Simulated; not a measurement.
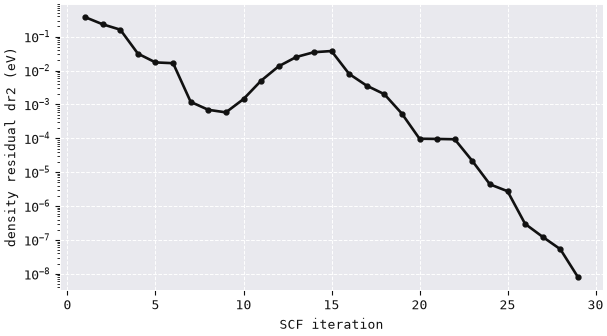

The plot shows the SCF iterations of a calculation: density residual dr2. dr2 is the charge part; the magnetisation has a residual of its own.

Program: an electronic-structure code.

```
crystal:
  lattice:
    - [2.34195, -1.7367, 0.0]
    - [2.34195, 1.7367, 0.0]
    - [-0.7775, 0.0, 5.06325]
  atoms:
    - { symbol: Cu, position: [0.0, 0.5, 0.0], spin: 1.0 }
    - { symbol: Cu, position: [0.5, 0.0, 0.5], spin: 1.0 }
    - { symbol: O, position: [0.5279, 0.4721, 0.25] }
    - { symbol: O, position: [0.4721, 0.5279, 0.75] }
magnetization:
  spin_polarized: true
hamiltonian:
  xc: r2scan
  pseudopotentials: { kind: paw }
basis:
  ecutwfc: 500
kpoints:
  mp_grid: { grid: [8, 8, 4] }
scf:
  occupations: { method: gaussian, width: 0.03 }
  lower_state_search: "off"
output:
  forces: true
  stress: true
```

Was self-consistency reached?

Answer. It converged, after 29 iterations. The residual falls unevenly and jumps up by a factor of two or more 3 times on the way down. The program keeps the magnetisation out of the quasi-Newton mixer until iteration 15 and then restarts the mixer with it.

What is the residual at the start and at the end?

Answer. It starts near 0.4 and ends near 8 × 10⁻⁹ eV.

The run behind this (4 atoms in its input) needed 2.1 min on 2 threads (processor not recorded). The program was a development build.
